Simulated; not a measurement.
# Band structure of SiC by PBEsol and LDA

Moissanite 3C (SiC), cubic, space group F4̄3m (No. 216), with a = 4.358 Å. The same cell and path were run with PBEsol and LDA. Each set has its zero at its own valence-band top.

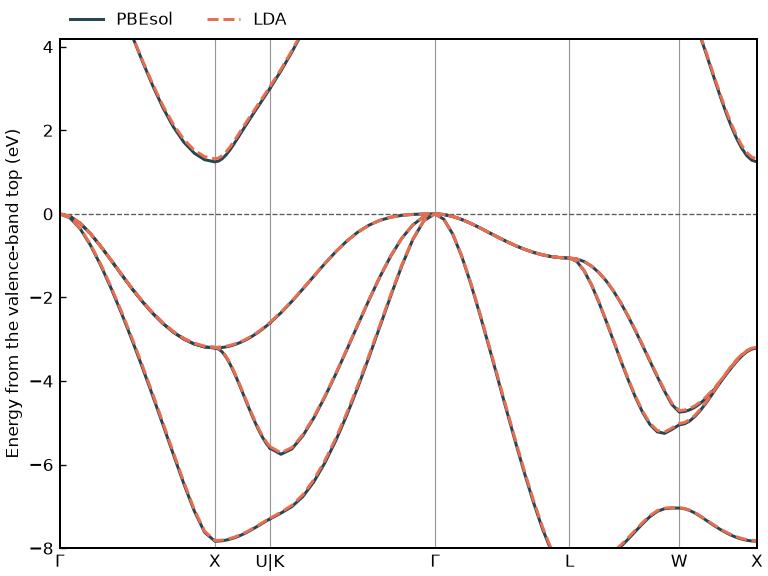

| functional | gap on the path (eV) | smallest vertical gap (eV) | valence top | conduction bottom |
| --- | --- | --- | --- | --- |
| PBEsol | 1.24 | 4.45 | Γ | X |
| LDA | 1.32 | 4.51 | Γ | X |

LDA gives the widest gap on this path, 1.32 eV, and PBEsol the narrowest, 1.24 eV: 0.08 eV apart. Both band edges stay at the same points.

Unless a measurement is named, the values are calculated.

Wall times of the underlying runs (SCF, bands and DOS, SiC, 2 atoms, k-mesh 16×16×16, cutoff 420 eV, dense mesh 26×26×26), all on 2 threads of Arm Neoverse V1, shared host:

| level | wall time |
| --- | --- |
| PBEsol | 7.9 s |
| LDA | 7.8 s |
